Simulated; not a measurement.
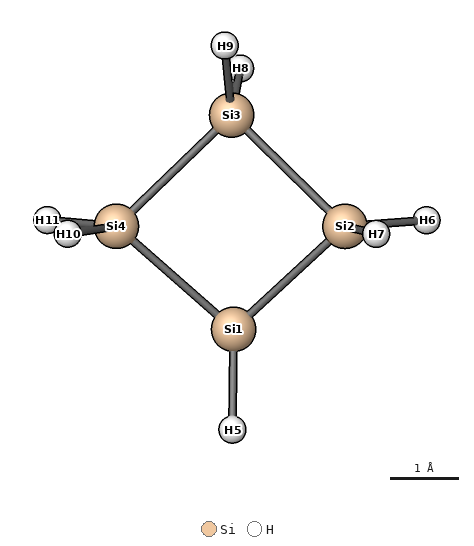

Figure 1. The input geometry (ball-and-stick view, seen on its broad side; atoms are numbered from 1 in the order of the input). Bond lengths as drawn: H–Si 1.49 Å and Si–Si 2.32 to 2.36 Å.

# Molecular dynamics, with input and output: Si₄H₇ (part 1 of 2)

System: Si₄H₇, multiplicity 2, SMILES [SiH]1[SiH2][SiH2][SiH2]1.
Method: ROKS BLYP-d4/6-31G*.

The geometry comes from this level: PBE0-D4/def2-TZVP. Figures and captions count atoms from 1; the log counts them from 0 in places.

## What the program printed
```
Functional definition: BLYP
  name "BLYP"
  cite "Becke, Phys. Rev. A 38, 3098 (1988) doi:10.1103/PhysRevA.38.3098"
  cite "Lee, Yang & Parr, Phys. Rev. B 37, 785 (1988) doi:10.1103/PhysRevB.37.785"
  parameter beta = 0.0042
  parameter a = 0.04918
  parameter b = 0.132
  parameter c = 0.2533
  parameter d = 0.349
  exchange = b88_x(beta = beta)
  correlation = lyp_c(a = a, b = b, c = c, d = d)
1128 factors; their error is unknown
mean field evaluation 1: about -31618.4119 eV, gradient 1.8e1 eV
mean field evaluation 2: about -31618.8014 eV, gradient 1.7e1 eV
mean field evaluation 4: about -31620.1584 eV, gradient 6.4e-1 eV
mean field evaluation 8: about -31620.0251 eV, gradient 1.5e-2 eV
mean field evaluation 16: about -31618.2727 eV, gradient 1.8e1 eV
mean field -31620.02508920 eV, -1162.0144892051 hartree, gradient 2.9e-5 eV, S^2 0.750000; 0 other end points of the search recorded, 0 dependent functions left out
the calculation of the forces begins
reference -31620.02548293 eV, -1162.0145036746 hartree; 32, 31 occupied and 58, 59 virtual orbitals, 1128 factors
md step     0: t =     0.00 fs  T =   300.0 K  F+E_penalty+E_count = -31620.78525074 eV  E_kin = 0.349002 eV  conserved = -31620.43624874 eV  (30 SCF iters)
these checks for a lower state are left out or cut short: starts, cluster_reference, orbital_swaps, neighbouring_geometries, increment
1128 factors; their error is unknown
mean field -31620.02386838 eV, -1162.0144443411 hartree, gradient 4.8e-6 eV, S^2 0.750000; 0 other end points of the search recorded, 0 dependent functions left out
the calculation of the forces begins
reference -31620.02426261 eV, -1162.0144588287 hartree; 32, 31 occupied and 58, 59 virtual orbitals, 1128 factors
md step     1: t =     0.50 fs  T =   298.5 K  F+E_penalty+E_count = -31620.78345425 eV  E_kin = 0.347289 eV  conserved = -31620.43616491 eV  (30 SCF iters, 3 dispersion substeps)
[... from here on the SCF iterations and repeated set-up lines of each step are left out, up to the last step ...]
md step     2: t =     1.00 fs  T =   286.2 K  F+E_penalty+E_count = -31620.76896770 eV  E_kin = 0.332994 eV  conserved = -31620.43597334 eV  (30 SCF iters, 3 dispersion substeps)
md step     3: t =     1.50 fs  T =   265.5 K  F+E_penalty+E_count = -31620.74456726 eV  E_kin = 0.308846 eV  conserved = -31620.43572135 eV  (29 SCF iters, 3 dispersion substeps)
md step     4: t =     2.00 fs  T =   239.5 K  F+E_penalty+E_count = -31620.71404962 eV  E_kin = 0.278596 eV  conserved = -31620.43545399 eV  (29 SCF iters, 3 dispersion substeps)
md step     5: t =     2.50 fs  T =   211.7 K  F+E_penalty+E_count = -31620.68151740 eV  E_kin = 0.246309 eV  conserved = -31620.43520836 eV  (29 SCF iters, 3 dispersion substeps)
md step     6: t =     3.00 fs  T =   185.5 K  F+E_penalty+E_count = -31620.65078253 eV  E_kin = 0.215772 eV  conserved = -31620.43501014 eV  (30 SCF iters, 3 dispersion substeps)
md step     7: t =     3.50 fs  T =   163.4 K  F+E_penalty+E_count = -31620.62494561 eV  E_kin = 0.190073 eV  conserved = -31620.43487303 eV  (24 SCF iters, 3 dispersion substeps)
md step     8: t =     4.00 fs  T =   147.3 K  F+E_penalty+E_count = -31620.60616224 eV  E_kin = 0.171362 eV  conserved = -31620.43480065 eV  (24 SCF iters, 3 dispersion substeps)
md step     9: t =     4.50 fs  T =   138.2 K  F+E_penalty+E_count = -31620.59557264 eV  E_kin = 0.160783 eV  conserved = -31620.43479003 eV  (25 SCF iters, 3 dispersion substeps)
md step    10: t =     5.00 fs  T =   136.3 K  F+E_penalty+E_count = -31620.59334559 eV  E_kin = 0.158511 eV  conserved = -31620.43483454 eV  (24 SCF iters, 3 dispersion substeps)
md step    11: t =     5.50 fs  T =   140.8 K  F+E_penalty+E_count = -31620.59878163 eV  E_kin = 0.163855 eV  conserved = -31620.43492647 eV  (24 SCF iters, 3 dispersion substeps)
md step    12: t =     6.00 fs  T =   150.7 K  F+E_penalty+E_count = -31620.61043158 eV  E_kin = 0.175373 eV  conserved = -31620.43505908 eV  (30 SCF iters, 3 dispersion substeps)
md step    13: t =     6.50 fs  T =   164.2 K  F+E_penalty+E_count = -31620.62620906 eV  E_kin = 0.190984 eV  conserved = -31620.43522475 eV  (30 SCF iters, 3 dispersion substeps)
md step    14: t =     7.00 fs  T =   178.9 K  F+E_penalty+E_count = -31620.64351373 eV  E_kin = 0.208100 eV  conserved = -31620.43541417 eV  (30 SCF iters, 3 dispersion substeps)
md step    15: t =     7.50 fs  T =   192.4 K  F+E_penalty+E_count = -31620.65939566 eV  E_kin = 0.223782 eV  conserved = -31620.43561415 eV  (29 SCF iters, 3 dispersion substeps)
md step    16: t =     8.00 fs  T =   202.0 K  F+E_penalty+E_count = -31620.67079833 eV  E_kin = 0.234997 eV  conserved = -31620.43580157 eV  (29 SCF iters, 3 dispersion substeps)
md step    17: t =     8.50 fs  T =   205.4 K  F+E_penalty+E_count = -31620.67492492 eV  E_kin = 0.238979 eV  conserved = -31620.43594560 eV  (29 SCF iters, 3 dispersion substeps)
md step    18: t =     9.00 fs  T =   200.9 K  F+E_penalty+E_count = -31620.66972651 eV  E_kin = 0.233715 eV  conserved = -31620.43601195 eV  (29 SCF iters, 3 dispersion substeps)
md step    19: t =     9.50 fs  T =   187.8 K  F+E_penalty+E_count = -31620.65445811 eV  E_kin = 0.218494 eV  conserved = -31620.43596435 eV  (30 SCF iters, 3 dispersion substeps)
md step    20: t =    10.00 fs  T =   167.1 K  F+E_penalty+E_count = -31620.63019824 eV  E_kin = 0.194416 eV  conserved = -31620.43578267 eV  (29 SCF iters, 3 dispersion substeps)
md step    21: t =    10.50 fs  T =   141.5 K  F+E_penalty+E_count = -31620.60011420 eV  E_kin = 0.164637 eV  conserved = -31620.43547725 eV  (32 SCF iters, 3 dispersion substeps)
md step    22: t =    11.00 fs  T =   115.3 K  F+E_penalty+E_count = -31620.56924936 eV  E_kin = 0.134151 eV  conserved = -31620.43509861 eV  (29 SCF iters, 3 dispersion substeps)
md step    23: t =    11.50 fs  T =    93.7 K  F+E_penalty+E_count = -31620.54368864 eV  E_kin = 0.108952 eV  conserved = -31620.43473638 eV  (30 SCF iters, 3 dispersion substeps)
md step    24: t =    12.00 fs  T =    81.4 K  F+E_penalty+E_count = -31620.52916640 eV  E_kin = 0.094673 eV  conserved = -31620.43449357 eV  (25 SCF iters, 3 dispersion substeps)
md step    25: t =    12.50 fs  T =    81.7 K  F+E_penalty+E_count = -31620.52949043 eV  E_kin = 0.095041 eV  conserved = -31620.43444942 eV  (24 SCF iters, 3 dispersion substeps)
md step    26: t =    13.00 fs  T =    95.2 K  F+E_penalty+E_count = -31620.54534499 eV  E_kin = 0.110720 eV  conserved = -31620.43462502 eV  (24 SCF iters, 3 dispersion substeps)
md step    27: t =    13.50 fs  T =   119.5 K  F+E_penalty+E_count = -31620.57397746 eV  E_kin = 0.139004 eV  conserved = -31620.43497354 eV  (30 SCF iters, 3 dispersion substeps)
md step    28: t =    14.00 fs  T =   150.0 K  F+E_penalty+E_count = -31620.60991880 eV  E_kin = 0.174523 eV  conserved = -31620.43539609 eV  (29 SCF iters, 3 dispersion substeps)
md step    29: t =    14.50 fs  T =   181.1 K  F+E_penalty+E_count = -31620.64646502 eV  E_kin = 0.210679 eV  conserved = -31620.43578636 eV  (29 SCF iters, 3 dispersion substeps)
md step    30: t =    15.00 fs  T =   207.4 K  F+E_penalty+E_count = -31620.67733274 eV  E_kin = 0.241274 eV  conserved = -31620.43605920 eV  (29 SCF iters, 3 dispersion substeps)
md step    31: t =    15.50 fs  T =   225.0 K  F+E_penalty+E_count = -31620.69797599 eV  E_kin = 0.261800 eV  conserved = -31620.43617621 eV  (29 SCF iters, 3 dispersion substeps)
md step    32: t =    16.00 fs  T =   232.2 K  F+E_penalty+E_count = -31620.70624291 eV  E_kin = 0.270103 eV  conserved = -31620.43613986 eV  (29 SCF iters, 3 dispersion substeps)
md step    33: t =    16.50 fs  T =   229.0 K  F+E_penalty+E_count = -31620.70238365 eV  E_kin = 0.266401 eV  conserved = -31620.43598315 eV  (29 SCF iters, 3 dispersion substeps)
md step    34: t =    17.00 fs  T =   217.3 K  F+E_penalty+E_count = -31620.68857917 eV  E_kin = 0.252826 eV  conserved = -31620.43575308 eV  (29 SCF iters, 3 dispersion substeps)
md step    35: t =    17.50 fs  T =   200.1 K  F+E_penalty+E_count = -31620.66823160 eV  E_kin = 0.232735 eV  conserved = -31620.43549681 eV  (29 SCF iters, 3 dispersion substeps)
md step    36: t =    18.00 fs  T =   180.5 K  F+E_penalty+E_count = -31620.64522246 eV  E_kin = 0.209968 eV  conserved = -31620.43525494 eV  (30 SCF iters, 3 dispersion substeps)
md step    37: t =    18.50 fs  T =   161.8 K  F+E_penalty+E_count = -31620.62327023 eV  E_kin = 0.188214 eV  conserved = -31620.43505593 eV  (30 SCF iters, 3 dispersion substeps)
md step    38: t =    19.00 fs  T =   146.6 K  F+E_penalty+E_count = -31620.60546418 eV  E_kin = 0.170549 eV  conserved = -31620.43491522 eV  (30 SCF iters, 3 dispersion substeps)
md step    39: t =    19.50 fs  T =   136.8 K  F+E_penalty+E_count = -31620.59399579 eV  E_kin = 0.159158 eV  conserved = -31620.43483770 eV  (25 SCF iters, 3 dispersion substeps)
md step    40: t =    20.00 fs  T =   133.4 K  F+E_penalty+E_count = -31620.59006848 eV  E_kin = 0.155248 eV  conserved = -31620.43482088 eV  (24 SCF iters, 3 dispersion substeps)
md step    41: t =    20.50 fs  T =   136.7 K  F+E_penalty+E_count = -31620.59393829 eV  E_kin = 0.159081 eV  conserved = -31620.43485702 eV  (24 SCF iters, 3 dispersion substeps)
md step    42: t =    21.00 fs  T =   146.2 K  F+E_penalty+E_count = -31620.60502886 eV  E_kin = 0.170090 eV  conserved = -31620.43493892 eV  (25 SCF iters, 3 dispersion substeps)
md step    43: t =    21.50 fs  T =   160.7 K  F+E_penalty+E_count = -31620.62205442 eV  E_kin = 0.186995 eV  conserved = -31620.43505906 eV  (31 SCF iters, 3 dispersion substeps)
md step    44: t =    22.00 fs  T =   178.7 K  F+E_penalty+E_count = -31620.64313165 eV  E_kin = 0.207919 eV  conserved = -31620.43521219 eV  (34 SCF iters, 3 dispersion substeps)
md step    45: t =    22.50 fs  T =   198.1 K  F+E_penalty+E_count = -31620.66587404 eV  E_kin = 0.230484 eV  conserved = -31620.43538994 eV  (30 SCF iters, 3 dispersion substeps)
md step    46: t =    23.00 fs  T =   216.6 K  F+E_penalty+E_count = -31620.68751727 eV  E_kin = 0.251935 eV  conserved = -31620.43558270 eV  (29 SCF iters, 3 dispersion substeps)
md step    47: t =    23.50 fs  T =   231.5 K  F+E_penalty+E_count = -31620.70510270 eV  E_kin = 0.269331 eV  conserved = -31620.43577195 eV  (29 SCF iters, 3 dispersion substeps)
md step    48: t =    24.00 fs  T =   240.6 K  F+E_penalty+E_count = -31620.71577671 eV  E_kin = 0.279844 eV  conserved = -31620.43593232 eV  (29 SCF iters, 3 dispersion substeps)
md step    49: t =    24.50 fs  T =   241.7 K  F+E_penalty+E_count = -31620.71721034 eV  E_kin = 0.281180 eV  conserved = -31620.43603066 eV  (29 SCF iters, 3 dispersion substeps)
these checks for a lower state are left out or cut short: starts, cluster_reference, orbital_swaps, neighbouring_geometries, increment
1128 factors; their error is unknown
mean field -31619.95636477 eV, -1162.0119636291 hartree, gradient 5.2e-6 eV, S^2 0.750000; 0 other end points of the search recorded, 0 dependent functions left out
the calculation of the forces begins
reference -31619.95676942 eV, -1162.0119784998 hartree; 32, 31 occupied and 58, 59 virtual orbitals, 1128 factors
1128 factors; their error is unknown
mean field evaluation 416: about -31618.3661 eV, gradient 1.8e1 eV
mean field -31619.95636477 eV, -1162.0119636291 hartree, gradient 5.3e-6 eV, S^2 0.750000; 1 other end points of the search recorded, 0 dependent functions left out
the calculation of the forces begins
reference -31619.95676942 eV, -1162.0119784998 hartree; 32, 31 occupied and 58, 59 virtual orbitals, 1128 factors
md step    50: t =    25.00 fs  T =   233.9 K  F+E_penalty+E_count = -31620.70812224 eV  E_kin = 0.272091 eV  conserved = -31620.43603163 eV  (31 SCF iters, 3 dispersion substeps)
```

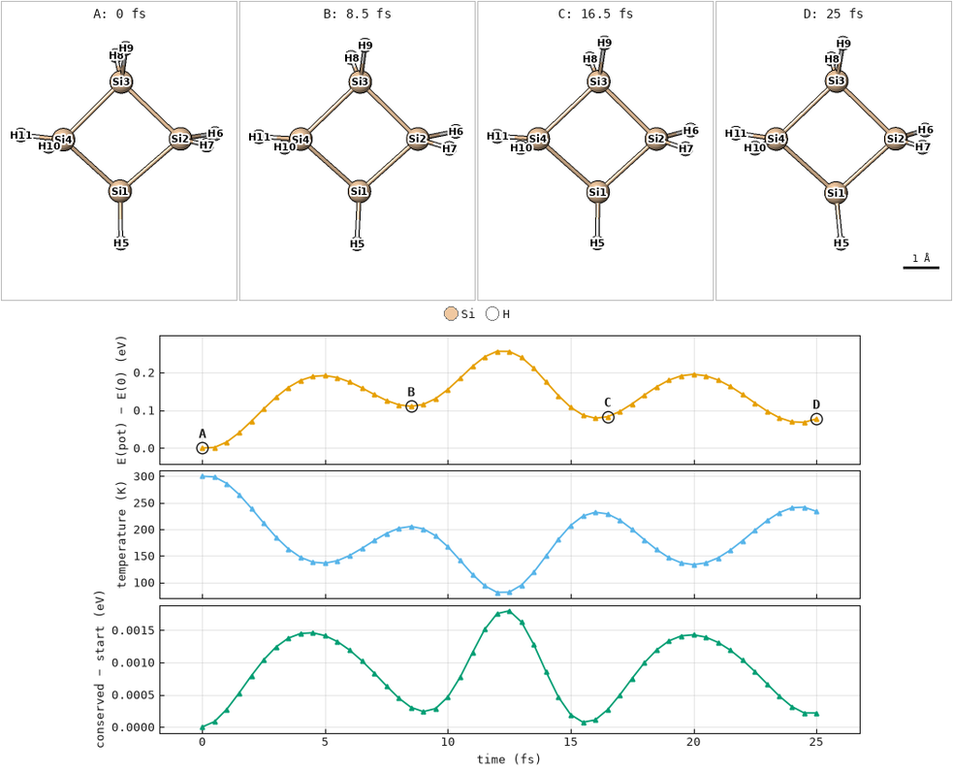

Figure 2. Frames of the molecular dynamics (ball-and-stick, seen on its broad side) above the curves, on which the letters mark them. The trajectory kept here has 51 frames over 25 fs. The temperature starts at 300 K, ranges from 81 to 300 K and averages 180 K over the second half. The potential energy ends 0.077 eV above its first value. The conserved quantity stays within 0.0018 eV. After an unweighted best fit of the last frame on the first, the root-mean-square displacement is 0.17 Å, and H5 has moved furthest (0.30 Å).

The run behind this (11 atoms in its input) took 37 s on 4 threads of AMD EPYC 9B45. The command was `dft run in.yaml --threads 4 --pin off --events-out ev --progress --plain --max-ram 10444MiB`. The host was shared, so the time is rough. The program was a development build.
